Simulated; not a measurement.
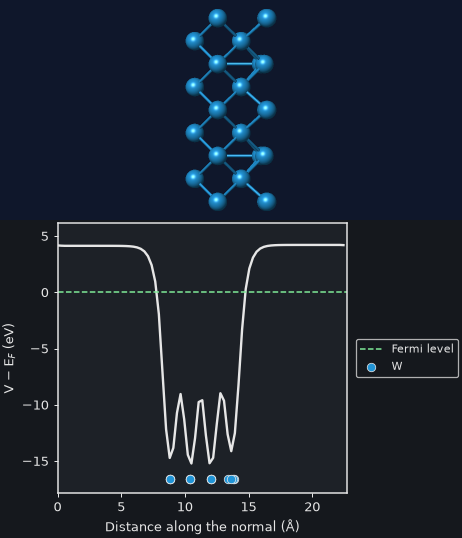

Plane-averaged electrostatic potential energy of an electron across the slab; circles at the bottom mark the heights of the atoms. The structure is drawn too.

The input:

```
crystal:
  lattice:
    - [6.3187499463, 0.0, 0.0]
    - [0.0, 6.3187499463, 0.0]
    - [0.0, 0.0, 22.7390624597]
  atoms:
    - { symbol: W, position: [0.25, 0.75, 0.3518174953] }
    - { symbol: W, position: [0.25, 0.25, 0.3518174953] }
    - { symbol: W, position: [0.75, 0.75, 0.3518174953] }
    - { symbol: W, position: [0.75, 0.25, 0.3518174953] }
    - { symbol: W, position: [0.5, 0.5, 0.4212877072] }
    - { symbol: W, position: [0.5, 0.0, 0.4212877072] }
    - { symbol: W, position: [0.0, 0.5, 0.4212877072] }
    - { symbol: W, position: [0.0, 0.0, 0.4212877072] }
    - { symbol: W, position: [0.7515312308, 0.2498908649, 0.4921469251] }
    - { symbol: W, position: [0.7513818999, 0.7499830051, 0.4921756204] }
    - { symbol: W, position: [0.2487784571, 0.2505466096, 0.492309694] }
    - { symbol: W, position: [0.2489163363, 0.7492916696, 0.4923506085] }
    - { symbol: W, position: [-0.036755132, -0.0001112092, 0.5705797969] }
    - { symbol: W, position: [0.0086199748, 0.4999819125, 0.5519462154] }
    - { symbol: W, position: [0.4702169663, 8.49196e-05, 0.5685088067] }
    - { symbol: W, position: [0.5082118116, 0.4997538972, 0.5624210814] }
basis:
  ecutwfc: 420
kpoints:
  mp_grid: { grid: [3, 3, 1] }
hamiltonian:
  xc: pbe
  dispersion: d3bj
scf:
  occupations: { method: gaussian, width: 0.1 }
output:
  forces: true
  eigenvalues: true
  write_density: true
  volumetric_format: npy
efield:
  axis: 3
  dipole_correction: true
  ramp_width: 0.04
```

Command:
```bash
dft run input.yaml --threads 4 --pin off --max-ram 10240MiB --backend cpu --events-out ev --progress --plain --runs-dir out
```

**Read off the work function of each face.**

The work function is 4.21 eV at the right face and 4.13 eV at the left.

**Do the two faces differ, and what does that say about the slab's dipole?**

The vacuum levels differ by 0.08 eV, so the slab carries a dipole along its normal.

**How thick are slab and vacuum?**

The outermost atoms are 5.0 Å apart, which leaves 17.8 Å of vacuum in a cell 22.7 Å high.

The atoms aren't at rest in this cell (largest force 2.9 eV/Å), so the relaxed material can differ. Spin-orbit coupling is left out, which matters for W.

Run time: the PBE+D3(BJ) single point behind this (16 atoms in its input) took 33 s on 4 threads of Intel Xeon at 2.5 GHz (Skylake/Cascade Lake), with a peak memory of 2.3 GiB. The host was shared, so the time is rough. The program was a development build.
